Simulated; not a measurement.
## AlNi (Pm-3m): stress along the axis against strain, fitted and tested on a withheld row

The database entry behind the starting cell differs from later determinations by our own check (about 0.2 % short), so it need not match the best structure at ambient conditions.

System: AlNi (Pm-3m), 1 Al and 1 Ni in the cell. From the study “AlNi (Pm-3m): modes against uniaxial strain along [001]”.

Method: DFT PBEsol, scalar-relativistic, plane waves, PAW; PAW set soft_1. Settings shared by all rows: cutoff 420 eV. The runs are without spin polarisation, although the cell has an odd electron count. The PAW files were made for PBE; the program adapts parts of them to the functional of the run, but their partial waves stay those of PBE, an approximation that was not tested in this session. Only the zone centre was solved, so an instability at another wavevector cannot show here.

Stress is positive in compression; energies are extrapolated to zero smearing, and E0 is that at rest; the edges not held and the atoms are relaxed in each cell; all runs use 16×16×16 k points and Methfessel-Paxton smearing of 0.2 eV.

Computed values, one withheld:

| strain (%) | stress along the axis (GPa) |
| --- | --- |
| -4 | 5.565 |
| -3 | 4.170 |
| -2 | 2.824 |
| -1 | 1.409 |
| 0 | ? |
| 1 | -1.192 |
| 2 | -2.151 |
| 3 | -2.973 |
| 4 | -3.718 |

**Question.** Fit the rows given and predict the stress along the axis at strain = 0 %.

**Law.** Hooke's law makes the stress proportional to the strain at first, and higher-order elasticity bends the line, so a cubic is fitted; stress is positive in compression. In symbols, σ = c0 + c1 x + c2 x² + c3 x³, x in %, with stress along the axis in GPa.

**Fit.** Least squares on 8 rows gives c0 = 0.092651, c1 = -1.26588, c2 = 0.053213 and c3 = 0.0068375.

| strain (%) | computed | fit | computed − fit |
| --- | --- | --- | --- |
| -4 | 5.565 | 5.5700 | -0.0050 |
| -3 | 4.170 | 4.1846 | -0.0146 |
| -2 | 2.824 | 2.7826 | 0.0414 |
| -1 | 1.409 | 1.4049 | 0.0041 |
| 1 | -1.192 | -1.1132 | -0.0788 |
| 2 | -2.151 | -2.1716 | 0.0206 |
| 3 | -2.973 | -3.0415 | 0.0685 |
| 4 | -3.718 | -3.6819 | -0.0361 |

The slope at zero strain gives a Young’s modulus of −100 c1 = 127 GPa along [001].

**Prediction.** At strain = 0 % the law predicts 0.0927 GPa. The computed value is -0.009 GPa, 0.1017 below the prediction. The row lies between fitted rows, so this is an interpolation. The miss is 2.4 times the rms residual of the fit, 0.0427.

So the prediction fails: the law follows the fitted rows but not this one.

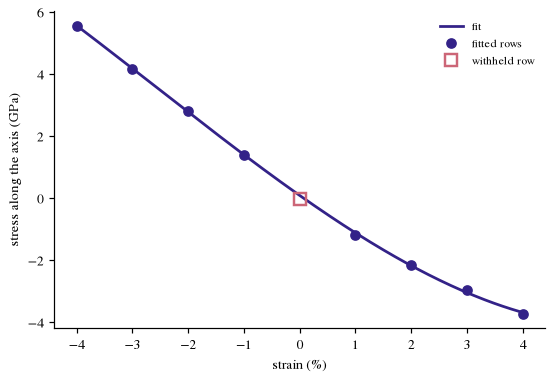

The rows, the fitted law and the withheld row.

Wall times in the study that this comes from, which may hold more runs than are used here (PBEsol, AlNi, 2 atoms, cutoff 420 eV), all on 4 threads of Intel Xeon Platinum 8488C (Sapphire Rapids), shared host:

| run | k-mesh | runs | wall time |
| --- | --- | --- | --- |
| cell relaxation | 14×14×14 | 1 | 3.1 s |
| cell relaxation | 16×16×16 | 9 | 2.6 to 9.4 s each |
| DFPT phonons | 16×16×16 | 9 | 9.4 to 22 s each |

[Hosts, paths, dates, database ids (printed as entryN), source tags and the programs' standing remarks are cut or masked in the printed files.]
